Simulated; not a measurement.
# Run report: CdS, field-gradient calculation

System: CdS (I-4m2, 2 atoms in the cell).
Method: DFT, PBE, PAW with the program's default frozen-core files, scalar-relativistic, no spin polarisation.

The structure derives from a Materials Project entry. It belongs to a series of runs on one base structure; here: equal xx and yy strain of +3 %, PAW files.

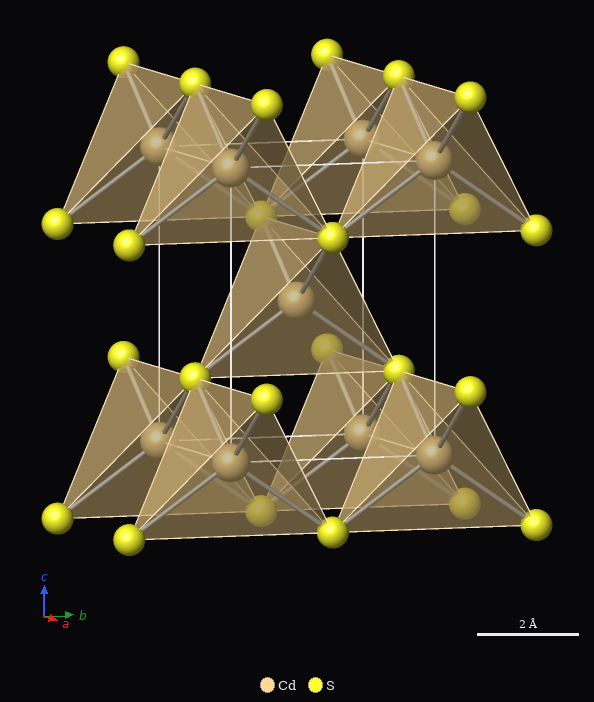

Fig. 1: The structure (polyhedral view of the cell 2 times as large as that of the calculation, set on its symmetry axes, seen slightly off an axis; polyhedra are completed across the faces of the cell).

## The input
```yaml
crystal:
  lattice:
    - [0.0, 3.0312420688, 2.9429534649]
    - [3.0312420688, 0.0, 2.9429534649]
    - [3.0312420688, 3.0312420688, 0.0]
  atoms:
    - { symbol: Cd, position: [0.0, 0.0, 0.0] }
    - { symbol: S, position: [0.75, 0.75, 0.75] }
kpoints:
  mp_grid: { grid: [7, 7, 7] }
scf:
  occupations: { method: fermi_dirac, width: 0.02 }
hamiltonian:
  xc: pbe
  pseudopotentials: { kind: paw }
output:
  forces: true
  stress: true
  eigenvalues: true
  efg: { contact_densities: true }
  write_density: true
  write_potential: true
  elf: true
  volumetric_format: npy
```

Launch command:
```bash
dft run input.yaml --threads 1 --pin off --max-ram 3072MiB --backend cpu --events-out ev --progress --plain --runs-dir out
```

## The program's output
```
Cd: output.efg is read without spin–orbit coupling, which moves field gradients at and beside such atoms by some per cent and up to a factor of two; PAW files take it under magnetization.noncollinear and magnetization.spin_orbit
Engine: dft, x86_64-unknown-linux-gnu
Pseudopotentials: kind: paw
Pseudopotential: Cd, paw, valence charge 20, recommended cutoff 420 eV (normal), Cd.paw
Pseudopotential: S, paw, valence charge 6, recommended cutoff 420 eV (normal), S.paw
Functional definition: PBE
  parameter kappa = 0.804
  parameter beta = 0.06672455060314922
  exchange = pbe_x(kappa = kappa, mu = beta*pi^2/3)
  correlation = pbe_c(beta = beta)
Crystal: 2 atoms, lattice volume = 54.082 Å³
Basis set: ecut = 420 eV, 1049 PW (Γ), exchange–correlation on 60×60×60 points (8 copies of the dense FFT grid, shifted against one another)
Bands: 17, of which v1, the nominal top of the filled ones, is band 13 counted from 1 (12 counted from 0)
Symmetry: 8 space group operations
Space group: I-4m2 (ITA 119), of the structure as read, at distance tolerance 3.8e-5 Å
k-points: 40 of 343 (time reversal used)
Non-local potential: Cd, projectors of the file, l = 0: 3, l = 1: 2, l = 2: 2, l = 3: 1
Non-local potential: S, projectors of the file, l = 0: 2, l = 1: 2, l = 2: 2
PAW form: soft (Blöchl's): semilocal exchange-correlation on the pseudo side does not see the compensation charge
PAW one-centre angular grid: Cd, 590 points (default); XC on 64 Gauss nodes
PAW one-centre angular grid: S, 110 points (default); XC on 64 Gauss nodes
Initial density: superposition of atomic densities (neutral atoms: chi_scale 0, normalization atom), corrected by the library's trained network
Initial wavefunctions: pseudopotential atomic-orbital guess
Functional: x = pbe(κ = 0.804, μ = 0.2195149727645171), c = pbe(β = 0.06672455060314922)
SCF iter   1: F=—  HF=-9157.812934 eV  |F-HF|=—  |Δ(HF+E_count)|=         —  Δρ=6.37e-4  dr2=4.13e-4  ethr=1.77e-3  ⟨swp⟩=5.8  Hψ=3467  notcnv=0
preconditioner: auto → none  [insulator: Δε(μ)=0.891 eV  Ē_g=12.015 eV  σ=0.020 eV  W_gap=1.00  n_scr=14 (ndim 8)  ℏωp=21.4 eV  f_vac=0.156  D(μ)=0.00/eV (n_scr^D=0)  ε∞_Penn≈4.2]
SCF iter   2: F=—  HF=-9157.813509 eV  |F-HF|=—  |Δ(HF+E_count)|=   5.75e-4  Δρ=3.37e-4  dr2=4.09e-5  ethr=1.59e-6  ⟨swp⟩=2.7  Hψ=1744  notcnv=0
SCF iter   3: F=—  HF=-9157.813517 eV  |F-HF|=—  |Δ(HF+E_count)|=   8.55e-6  Δρ=1.14e-4  dr2=3.69e-6  ethr=1.57e-7  ⟨swp⟩=2.1  Hψ=1017  notcnv=0
SCF iter   4: F=—  HF=-9157.813535 eV  |F-HF|=—  |Δ(HF+E_count)|=   1.79e-5  Δρ=4.16e-5  dr2=4.48e-7  ethr=1.42e-8  ⟨swp⟩=2.0  Hψ=1040  notcnv=0
iter 5 did not close the SCF: its close was put off for the readings that it lacked (scf_convergence_deferred on its scf_iter line)
SCF iter   5: F=-9157.813538 eV  HF=-9157.813538 eV  |F-HF|=6.03e-8  |Δ(HF+E_count)|=   2.89e-6  Δρ=4.81e-6  dr2=1.22e-8  ethr=1.72e-9  ⟨swp⟩=2.0  Hψ=1040  notcnv=0
SCF iter   6: F=-9157.813538 eV  HF=-9157.813538 eV  |F-HF|=5.64e-10  |Δ(HF+E_count)|=   7.06e-8  Δρ=1.23e-6  dr2=6.57e-10  ethr=4.70e-11  ⟨swp⟩=5.0  Hψ=3619  notcnv=0
SCF 1 converged in 6 iterations: F = -9157.813538 eV  dr2 = 6.57e-10
  greatest PAW one-centre occupation: 1.000 electrons in one spin orbital (limit 2), on the Cd atom at site 0 (counted from 0), in its partial waves of l = 0
SCF converged after 6 iterations
Free energy (F): -9157.813538 eV
Harris-Foulkes:  -9157.813538 eV  (|F-HF|=5.64e-10)
Internal energy: -9157.813538 eV  (E = F + TS)
E sigma→0 (E₀):  -9157.813538 eV
Fermi energy:    6.256000 eV
--- Per-component energies (eV) ---
  E_band       = -531.591500
  E_kinetic    = 609.957146
  E_local      = -4138.808671  (includes V_loc(G=0)·N_el)
  E_nonlocal   = 62.244283
  E_hartree    = 1894.307707
  E_xc         = -272.938636
  E_vxc        = -307.800046  (∫ρ·V_xc dr)
  E_paw        = -4684.021233  (= ΣΔE_a)
  E_vpaw       = -545.798691  (= ΣTr[D̂ρ^β])
  E_aug_tail   = 0.000015  (compensation charges beyond the density's cutoff)
  E_ewald      = -2628.554148
  E_smearing   = -0.000000  (= −TS)
  E_closure    = 0.000000  (closes the sum)
  Σ components = -9157.813538   (vs F -9157.813538, Δ=0.00e0)
--- Forces (eV/Å), atoms counted from 1 ---
  atom   1  Cd    -0.00000000    -0.00000000     0.00000000
  atom   2  S      0.00000000     0.00000000    -0.00000000
  max |Σ_I F_I| component: 8.33e-17 eV/Å
--- Stress (GPa, compression-positive) ---
       -2.099563       0.000000       0.000000
        0.000000      -2.099563       0.000000
        0.000000       0.000000      -1.493905
  P = ⅓ Tr σ = -1.8977 GPa (-18.977 kbar)
--- PAW observables at the nuclei: V_zz in 10²¹ V/m², potentials from the cell's mean, atoms counted from 1 ---
  atom   1  Cd V_zz =    +0.905507   η = 0.0000   by run symmetry: allowed
            electrostatic potential = -7703.010766 V   contact ρ = 1035899.113093 e/Å³
  atom   2  S  V_zz =    -0.555489   η = 0.0000   by run symmetry: allowed
            electrostatic potential = -1632.486788 V   contact ρ = 19767.342435 e/Å³
--- Band table (eV; the first three rows and the last of 40) ---
  k-point 0: bands = ["-95.4162", "-56.4921", "-56.4844", "-56.4844", "-6.1213", "-1.7065", "-1.7065", "-1.6918", "-1.3347", "-1.3270", "5.7264", "5.7264", "5.8050", "6.7061", "12.2829", "12.2857", "12.2857"]
  k-point 1: bands = ["-95.4162", "-56.4922", "-56.4844", "-56.4844", "-6.0552", "-1.6841", "-1.6750", "-1.6351", "-1.3341", "-1.3287", "4.5926", "5.5903", "5.6542", "7.6792", "11.9452", "12.4916", "12.5250"]
  k-point 2: bands = ["-95.4162", "-56.4922", "-56.4846", "-56.4844", "-5.9062", "-1.6413", "-1.6292", "-1.4137", "-1.3232", "-1.3226", "3.1058", "5.3065", "5.3930", "8.4597", "12.0284", "12.7098", "12.8587"]
  k-point 39: bands = ["-95.4162", "-56.4925", "-56.4846", "-56.4846", "-5.6564", "-1.5248", "-1.4474", "-1.4312", "-1.2725", "-0.8885", "2.2855", "3.8266", "4.1914", "9.6520", "10.2103", "14.5099", "15.2599"]
```

## File rho_z.tsv
```
# z_ang	rho[e/angstrom^3]
# format = dft-planar-average/11
# lattice	0.000000000	3.031242069	2.942953465
# lattice	3.031242069	0.000000000	2.942953465
# lattice	3.031242069	3.031242069	0.000000000
# sites	2
# site	48	0.000000000	0.000000000	0.000000000
# site	16	4.546863103	4.546863103	4.414430197
0.000000	1.432109e0
0.142894	1.334840e0
0.285788	1.126745e0
0.428682	8.617555e-1
0.571576	6.000409e-1
0.714471	3.857763e-1
0.857365	2.367788e-1
1.000259	1.472867e-1
1.143153	9.950312e-2
1.286047	7.607422e-2
1.428941	6.627341e-2
1.571835	6.514289e-2
1.714729	7.063180e-2
1.857624	8.212814e-2
2.000518	9.983009e-2
2.143412	1.239498e-1
2.286306	1.537029e-1
2.429200	1.865906e-1
2.572094	2.187399e-1
2.714988	2.467559e-1
2.857882	2.703586e-1
3.000777	2.938326e-1
3.143671	3.257627e-1
3.286565	3.786869e-1
3.429459	4.681093e-1
3.572353	6.076232e-1
3.715247	7.995686e-1
3.858141	1.025496e0
4.001035	1.243087e0
4.143930	1.395301e0
```

## File v_z.tsv
```
# z_ang	v_es[eV]	v_tot[eV]
# format = dft-planar-average/11
# xc	pbe
# density_cutoff_ev	1680
# datasets	Cd=:simpson_from_first_knot:soft	S=:simpson_from_first_knot:soft
# lattice	0.000000000	3.031242069	2.942953465
# lattice	3.031242069	0.000000000	2.942953465
# lattice	3.031242069	3.031242069	0.000000000
# sites	2
# site	48	0.000000000	0.000000000	0.000000000
# site	16	4.546863103	4.546863103	4.414430197
0.000000	2.253502e0	-8.978891e0
0.142894	2.840884e0	-7.954466e0
0.285788	3.446920e0	-6.788408e0
0.428682	4.112627e0	-5.460904e0
0.571576	4.842718e0	-4.013922e0
0.714471	5.648560e0	-2.456641e0
0.857365	6.534708e0	-8.136722e-1
1.000259	7.472264e0	8.250455e-1
1.143153	8.373932e0	2.329316e0
1.286047	9.115612e0	3.457780e0
1.428941	9.622885e0	4.073037e0
1.571835	9.932473e0	4.364341e0
1.714729	1.008258e1	4.420013e0
1.857624	1.005984e1	4.132375e0
2.000518	9.838226e0	3.525133e0
2.143412	9.348532e0	2.592779e0
2.286306	8.503400e0	1.244233e0
2.429200	7.339331e0	-4.310185e-1
2.572094	6.053597e0	-2.219160e0
2.714988	4.875437e0	-3.926591e0
2.857882	3.907986e0	-5.448816e0
3.000777	3.064412e0	-6.845978e0
3.143671	2.213318e0	-8.205105e0
3.286565	1.367751e0	-9.482228e0
3.429459	6.397911e-1	-1.054642e1
3.572353	1.582429e-1	-1.124789e1
3.715247	3.651000e-2	-1.150506e1
3.858141	3.179530e-1	-1.131148e1
4.001035	9.067399e-1	-1.073449e1
4.143930	1.604035e0	-9.916197e0
```

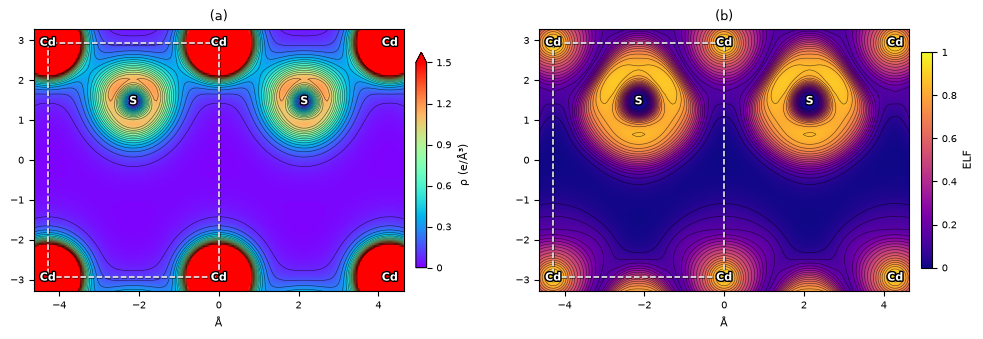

Fig. 2: (a) valence electron density; (b) electron localisation function on the (100) plane of the conventional cell. The section cuts through Cd and S sites. Cd–S (2.60 Å): the density is about 0.37 e/Å³ at the midpoint; the ELF peaks at about 0.90 in the valence shell of S, 0.8 Å from its nucleus, and drops to about 0.15 between the two atoms. Away from the nuclei the density in this plane falls to 0.009 e/Å³ at its lowest. The strong features right at Cd lie inside the PAW spheres (semicore, d or f shells) and say nothing about bonding. In a PAW calculation such maps are meaningful between the atoms, not at the nuclei.

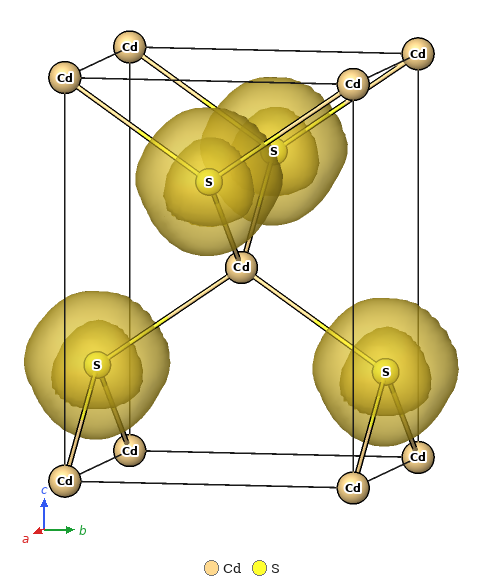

Fig. 3: Isosurface of the ELF at 0.8 (yellow), seen slightly off an axis. Core shells and regions of very low density are left out. Sticks mark near contacts. The outline is the cell set on symmetry axes. Profiles from the grid: Cd–S (2.60 Å): the ELF peaks at about 0.90 in the valence shell of S, 0.8 Å from its nucleus, and drops to about 0.15 between the two atoms.

## Summary

| quantity | value |
| --- | --- |
| outcome | converged |
| space group (tolerance 0.01 Å) | I-4m2 (119) |
| electrons treated | 26 |
| free energy | −9157.8135 eV |
| Fermi energy | 6.256 eV |
| gap on the k-point mesh | 0.90 eV |
| pressure | −1.90 GPa |
| field gradient V_zz (10²¹ V/m²) | Cd 0.91, S −0.56 |
| largest force (length of the vector) | under 0.001 eV/Å |
| hardware | 1 thread of Intel Xeon (Sapphire Rapids), 64 GiB of memory available, shared host |
| wall time | 4 s |
| peak memory | 0.42 GiB |

## Notes

Warnings of the run: the field gradients leave out spin–orbit coupling.
